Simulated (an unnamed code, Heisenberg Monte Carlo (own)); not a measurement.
**CrPbO3: the spin model worked by hand**

The couplings of CrPbO3 come from one DFT run. What ordering temperature do they give in mean field, and can the program's values be reproduced by hand?

Main program and level: unnamed code; PBE with U = 3.5 eV on Cr d; plane-wave spin-polarised DFT, collinear, PAW, exchange couplings from one run's states; PAW set soft_1.

## Step 1: Starting point

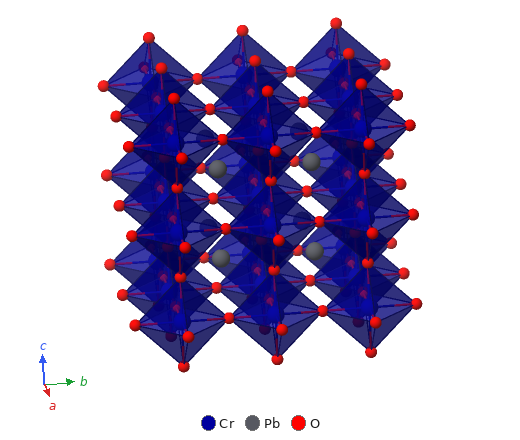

The starting structure, seen slightly off an axis (chromium blue, lead dark grey, oxygen red). 2×2×2 cells are drawn. Some periodic images of atoms are drawn too.

## Step 2: What the run gave

Contents of input.yaml:

```yaml
crystal:
  lattice:
    - [4.0112, 0.0, 0.0]
    - [0.0, 4.0112, 0.0]
    - [0.0, 0.0, 4.0112]
  atoms:
    - { symbol: Cr, position: [0.0, 0.0, 0.0], spin: 2.2 }
    - { symbol: Pb, position: [0.5, 0.5, 0.5] }
    - { symbol: O, position: [0.0, 0.0, 0.5] }
    - { symbol: O, position: [0.0, 0.5, 0.0] }
    - { symbol: O, position: [0.5, 0.0, 0.0] }
magnetization:
  spin_polarized: true
kpoints:
  mp_grid: { grid: [6, 6, 6] }
  band_path:
    path:
      - [0.0, 0.0, 0.0]
      - [0.0, 0.5, 0.0]
      - [0.5, 0.5, 0.0]
      - [0.0, 0.0, 0.0]
      - [0.5, 0.5, 0.5]
      - [0.0, 0.5, 0.0]
      - [0.5, 0.5, 0.5]
    npoints: 11
hamiltonian:
  xc: pbe
  hubbard:
    sites: [{ species: Cr, l: d, u_eff: 3.5, starting_ns: occupation_matrices }]
    projectors: ortho-atomic
  pseudopotentials: { kind: paw, paw: { folder: soft_1 } }
scf:
  occupations: { method: fermi_dirac, width: 0.05 }
  lower_state_search: "off"
output:
  write_bands: true
  eigenstates:
    nscf_kmesh: { grid: [8, 8, 8] }
    top_band: c46
    exchange_couplings: { magnetic: [{ species: Cr }] }
checkpoint:
  read: ground.run
```

Run with:

```sh
dft run input.yaml --threads 4 --pin off --max-ram 8192MiB --backend cpu --events-out ev --progress --plain --runs-dir out
```

Numbers of over 12 decimals in the logs are rounded to 6 here.

The log of the run:

```text
[...]
k-point 0 ↑: bands = [... 19 lower, 8.6347, 8.6347, 8.6347, 8.8729, 8.8729, 8.8729, 10.8891, 10.8891, ... 3 higher]
  k-point 1 ↑: bands = [... 19 lower, 8.5171, 8.5731, 8.8072, 8.8072, 9.0281, 9.0281, 10.8911, 11.6639, ... 3 higher]
  k-point 2 ↑: bands = [... 19 lower, 8.4562, 8.9371, 8.9371, 9.0741, 9.4418, 9.4418, 10.8954, 12.4955, ... 3 higher]
  k-point 19 ↓: bands = [... 19 lower, 9.2873, 9.2873, 9.2873, 13.9894, 13.9894, 13.9894, 15.8340, 15.8340, ... 3 higher]
Occupation matrices written to <dir>
[key lines of the parts left out:]
SCF converged after 15 iterations
Magnetization: 2.0007 μB (24.0003 up, 21.9997 down)
Free energy (F): -16985.930176 eV
Fermi energy:    9.697309 eV
```

The job ended after 34 s (4 threads of Intel Xeon at 2.60GHz (Ice Lake), shared host; peak memory 1.3 GiB).

This run about the ferromagnetic state, at constrained moments, gave the couplings below. The convention is E = −Σ J_ij e_i·e_j over ordered pairs of unit vectors, so every pair counts twice and J > 0 favours parallel moments. The Cr atoms that carry the moments see the same couplings, so one of them stands for all; s is +1 for neighbours whose moment is parallel in this state and −1 for opposed ones.

```
distance (Å)  neighbours z   s  J (meV)
        4.01             6  +1     3.94
        5.67            12  +1     2.19
        6.95             8  +1     1.44
```

Shells beyond 6.95 Å are left out: from this cut on the running sum stays, over the next shells, within 2.5 % of the sum out to 9.8 Å, so closeness to the program's value is partly built in; the exercise shows the formula.

## Step 3: The molecular field

Replace the neighbours of one spin by their thermal mean, ⟨e_j⟩ = s_j m ẑ. Since each pair enters the energy twice, the spin feels E = −h e_z with h = 2 J₀ m and J₀ = Σ z s J. A classical unit vector in this field has m = L(h/k_BT), and the Langevin function starts as L(x) ≈ x/3. A solution with m ≠ 0 first appears where 2 J₀/(3 k_BT) = 1.

| distance (Å) | z × s × J | term (meV) | running J₀ (meV) | 2 J₀/3k_B (K) |
| --- | --- | --- | --- | --- |
| 4.01 | 6 × (+1) × (3.94) | 23.6 | 23.6 | 183 |
| 5.67 | 12 × (+1) × (2.19) | 26.3 | 49.9 | 386 |
| 6.95 | 8 × (+1) × (1.44) | 11.5 | 61.4 | 475 |

With k_B = 0.08617 meV/K: T = 2 × 61.44 / (3 × 0.08617) = 475 K. The program, summing all shells, gives 483 K.

## Step 4: A magnon energy

A small precession e_i ∝ exp(iq·R_i) about the ferromagnet obeys ħω(q) = (2g/μ)[J(0) − J(q)], without damping, with g = 2, μ = 2.004 the moment in Bohr magnetons that a rotation carries, and J(q) = Σ J cos(q·R). At the point X, q = (0.000, 0.500, 0.000) in fractions of the reciprocal vectors:

| distance (Å) | z | Σ cos(q·R) | (z − Σ cos) × J (meV) |
| --- | --- | --- | --- |
| 4.01 | 6 | 2.00 | 15.8 |
| 5.67 | 12 | -4.00 | 35.0 |
| 6.95 | 8 | -8.00 | 23.0 |

The sum is 73.8 meV, so ħω = 4 × 73.84 / 2.004 = 147 meV. The program's branch has 149 meV there.

## Step 5: Spin-wave stiffness

For small q, 1 − cos(q·R) ≈ (q·R)²/2, and the mean over directions gives q²R²/6. So ħω = D q² with D = (4/μ) Σ z J R²/6 = 593 meV Å² from the listed shells; the program's fit gives 629 meV Å². The weight R² lets far shells count more here than in J₀, so the short table is less accurate for D.

## Step 6: A check against total energies

The energy of a collinear order is −Σ z s J a spin, with the signs s of that order. Summed by program over every pair out to 9.8 Å, against the free energies of self-consistent runs at a smearing of 0.05 eV (meV a magnetic atom, above «ferro +»; q in fractions of the reciprocal vectors of the smallest cell):

| typed order | from the couplings | self-consistent | largest moment (μB) |
| --- | --- | --- | --- |
| antiferro q=(0,1/2,1/2) +− | 68.5 | 79.7 | 2.22 |
| antiferro q=(0,0,1/2) +− | 74.8 | 82.0 | 2.20 |
| antiferro q=(1/2,1/2,1/2) +− | 73.1 | 111 | 2.23 |

## Step 7: Results

- J₀ from the table: 61.4 meV
- mean-field temperature by hand: 475 K
- mean-field temperature of the program: 483 K
- magnon at X, by hand and by the program: 147 and 149 meV
- spin-wave stiffness, by hand and by the program: 593 and 629 meV Å²

In words: The table gives J₀ = 61.4 meV and a mean-field temperature of 475 K, 1.6 % from the program's value. Summed by distance, the neighbours at 5.67 Å support the order most, with 26.3 meV. The couplings miss the energies of the other orders by up to 34 %; leaving out the last 1 Å of pairs moves the sums by up to 2.79 meV. Fluctuations lower the estimate: 405 K by Tyablikov, 384 K by Monte Carlo (own code), smoothed heat-capacity peak and 427 K by its susceptibility peak, against 483 K in mean field. The measured 200 K (Neel temperature; “Unraveling structural, electronic, and magnetic ambiguities in Pb1-deltaCrO3 with an insulating charge-transfer band structure” (2024, arxiv:2410.11649)) is not set against the computed temperatures: the state computed is of another kind than the measured one, or its couplings lead away from it.

To bear in mind: This exercise is set only for crystals whose listed pairs give the program's mean-field value within 4 %, so that agreement is no test of the method. Temperatures are for classical spins of fixed length. The cell is a database entry; whether it is the phase that this substance takes at low temperature was not checked, so the results belong to this structure alone. The program's own search for lower states was off in the run that this rests on. This state has no gap, for one spin at least. Whether the real crystal is a metal was not checked: correlation or a distortion that this level or cell lacks can open a gap in such compounds, and a U can create order in a metal.

[Logs and program files are shortened in this print: banners, set-up blocks, solver, clock and traceback lines can be left out without a mark of their own.]

[Logs are printed without paths, hosts, clocks, repeated set-up lines and the standing remarks that a program may print on its own settings, such as how far it seeks lower states.]

[Hosts, paths, dates, database ids (printed as entryN), source tags and the programs' standing remarks are cut or masked in the printed files.]

[Where a cell is said to come from a database of computed structures, the database is the Materials Project.]
